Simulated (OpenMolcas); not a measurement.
Run report: At³⁺, multiconfigurational calculation

System: At³⁺.
Method: state-averaged XMS-CASPT2, IPEA shift 0, imaginary shift 0.1 hartree, closed shells 5d 6s correlated, active space 2 electrons in the shell 6p, basis ANO-R1, X2C scalar Hamiltonian, spin-orbit coupling by RASSI with atomic mean-field integrals (OpenMolcas).

## Input
```
&GATEWAY
Coord
1

At 0.0 0.0 0.0
Basis=ANO-R1
Group=XYZ
NoMove
AngMom=0.0 0.0 0.0
AMFI
&SEWARD
&RASSCF
FileOrb=start.orb
Symmetry=1
Spin=3
nActEl=2 0 0
Inactive=21 19
Ras2=0 3
CIRoot=3 3 1
SDav=3
CIMx=300
Iter=120 100
PrWF=0.3
OrbListing=Nothing
MaxOrb=0
Atom
>>> COPY $Project.JobIph JOB001
&RASSCF
FileOrb=start.orb
Symmetry=1
Spin=1
nActEl=2 0 0
Inactive=21 19
Ras2=0 3
CIRoot=6 6 1
SDav=6
CIMx=300
Iter=120 100
PrWF=0.3
OrbListing=Nothing
MaxOrb=0
Atom
>>> COPY $Project.JobIph JOB002
&RASSI
NrOfJobIphs=2 3 6
1 2 3
1 2 3 4 5 6
IphNames
JOB001
JOB002
EJob
SpinOrbit
DIPRint=1.0
SOCoupling=1000.0
Subsets=2
MEES
Property=10
'ANGMOM' 1 'ANGMOM' 2 'ANGMOM' 3 'MLTPL  1' 1 'MLTPL  1' 2 'MLTPL  1' 3
'AMFI' 1 'AMFI' 2 'AMFI' 3 'MLTPL  2' 6
SOProperty=3
'ANGMOM' 1 'ANGMOM' 2 'ANGMOM' 3
>>> COPY JOB001 $Project.JobIph
&CASPT2
XMultistate=3 1 2 3
Frozen=15 19
IPEA=0.0
Imaginary=0.1
MaxIter=60
WThr=0.0 0.3 0.05
PrWF=0.5
NoMix
>>> COPY JOB002 $Project.JobIph
&CASPT2
XMultistate=6 1 2 3 4 5 6
Frozen=15 19
IPEA=0.0
Imaginary=0.1
MaxIter=60
WThr=0.0 0.3 0.05
PrWF=0.5
NoMix
```

The file start.orb holds starting orbitals from an earlier step. A driver script formed the levels outside the program, from RASSI's spin-orbit matrix and the CASPT2 energies (for multi-state variants, the effective Hamiltonian), averaged over the components of each term or state. The log and the time are those of the CASPT2 step.

## Output (extracts)
```
--- CASPT2 ---
Orbital specifications:
      -----------------------

      Symmetry species                           1   2
                                                ag  au
      Frozen orbitals                           15  19
      Inactive orbitals                          6   0
      Active orbitals                            0   3
      Secondary orbitals                         6  10
      Deleted orbitals                           0   0
      Number of basis functions                 27  32
Type of calculation                        XMS-CASPT2
      Fock operator                              state-average
      IPEA shift                                 0.00
      Real shift                                 0.00
      Imaginary shift                            0.10
      The input orbitals will be transformed to quasi-canonical
      The input states will be rotated to diagonalize the Fock operator
Reference energy:      -22865.4601968638
      E2 (Non-variational):      -0.3589564094
      Shift correction:          -0.0002151895
      E2 (Variational):          -0.3591715990
      Total energy:          -22865.8193684627
      Residual norm:              0.0000001162
      Reference weight:           0.92973
      Contributions to the CASPT2 correlation energy
      Active & Virtual Only:         -0.0039001942
      One Inactive Excited:          -0.0654809897
      Two Inactive Excited:          -0.2895752255
Reference energy:      -22865.4601968638
      E2 (Non-variational):      -0.3589564094
      Shift correction:          -0.0002151895
      E2 (Variational):          -0.3591715990
      Total energy:          -22865.8193684627
      Residual norm:              0.0000001162
      Reference weight:           0.92973
      Contributions to the CASPT2 correlation energy
      Active & Virtual Only:         -0.0039001942
      One Inactive Excited:          -0.0654809897
      Two Inactive Excited:          -0.2895752255
::    XMS-CASPT2 Root  1     Total energy: -22865.81936846
::    XMS-CASPT2 Root  2     Total energy: -22865.81936846
::    XMS-CASPT2 Root  3     Total energy: -22865.81936846
--- CASPT2 ---
Orbital specifications:
      -----------------------

      Symmetry species                           1   2
                                                ag  au
      Frozen orbitals                           15  19
      Inactive orbitals                          6   0
      Active orbitals                            0   3
      Secondary orbitals                         6  10
      Deleted orbitals                           0   0
      Number of basis functions                 27  32
Type of calculation                        XMS-CASPT2
      Fock operator                              state-average
      IPEA shift                                 0.00
      Real shift                                 0.00
      Imaginary shift                            0.10
      The input orbitals will be transformed to quasi-canonical
      The input states will be rotated to diagonalize the Fock operator
Reference energy:      -22865.4095596070
      E2 (Non-variational):      -0.3635909254
      Shift correction:          -0.0002326725
      E2 (Variational):          -0.3638235979
      Total energy:          -22865.7733832049
      Residual norm:              0.0000000808
      Reference weight:           0.92729
      Contributions to the CASPT2 correlation energy
      Active & Virtual Only:         -0.0099930365
      One Inactive Excited:          -0.0582570459
      Two Inactive Excited:          -0.2953408429
Reference energy:      -22865.4095596070
      E2 (Non-variational):      -0.3617833088
      Shift correction:          -0.0002255202
      E2 (Variational):          -0.3620088290
      Total energy:          -22865.7715684360
      Residual norm:              0.0000000495
      Reference weight:           0.92823
      Contributions to the CASPT2 correlation energy
      Active & Virtual Only:         -0.0057648954
      One Inactive Excited:          -0.0652760440
      Two Inactive Excited:          -0.2907423694
::    XMS-CASPT2 Root  1     Total energy: -22865.77159649
::    XMS-CASPT2 Root  2     Total energy: -22865.77156844
::    XMS-CASPT2 Root  3     Total energy: -22865.77156844
::    XMS-CASPT2 Root  4     Total energy: -22865.77156844
::    XMS-CASPT2 Root  5     Total energy: -22865.77152786
::    XMS-CASPT2 Root  6     Total energy: -22865.70182890
```

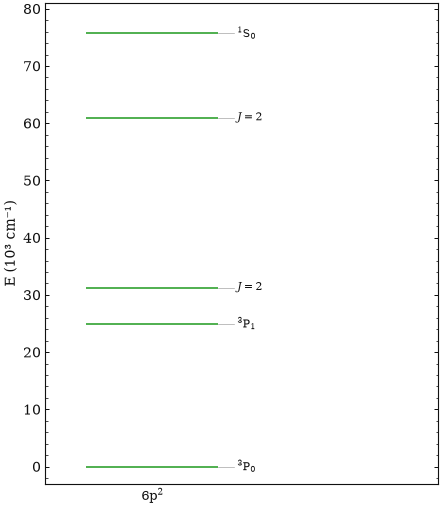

**Figure 1.** Level diagram of At³⁺ (astatine, Z = 85). The lowest level is 6p² ³P₀. The first excited level, 6p² ³P₁, lies at 24,900 cm⁻¹. All levels drawn have even parity, so no electric dipole line joins them. The leading LS term holds 72 % of a level on average, 81 % of the ground level. Spin-orbit coupling puts the ground level 35,500 cm⁻¹ below the lowest spin-free term.

| Configuration | Level | E (cm⁻¹) | Landé g |
| --- | --- | --- | --- |
| 6p² | ³P₀ | 0 | – |
| 6p² | ³P₁ | 24,940 | 1.501 |
| 6p² | J = 2 (even, mixed) | 31,260 | 1.250 |
| 6p² | J = 2 (even, mixed) | 60,920 | 1.252 |
| 6p² | ¹S₀ | 75,680 | – |

## Results in brief

- outcome: converged
- lowest level: 6p² ³P₀
- first excited level: 6p² ³P₁, 24,943 cm⁻¹
- energy of the lowest spin-free term: −22865.81937 hartree
- energy of the lowest spin-orbit level: −22865.98132 hartree
- CASPT2 correlation energy: −0.3592 hartree
- largest spread among components of a term: 15.1 cm⁻¹
- lowest reference weight: 0.927
- hardware: 1 CPU thread, shared host
- wall time: 0.63 s

## Notes

Limits: small basis contracted for the neutral atom, rough for a high charge; spin-orbit splittings of 6p ions too small; only configurations of the active space are included.
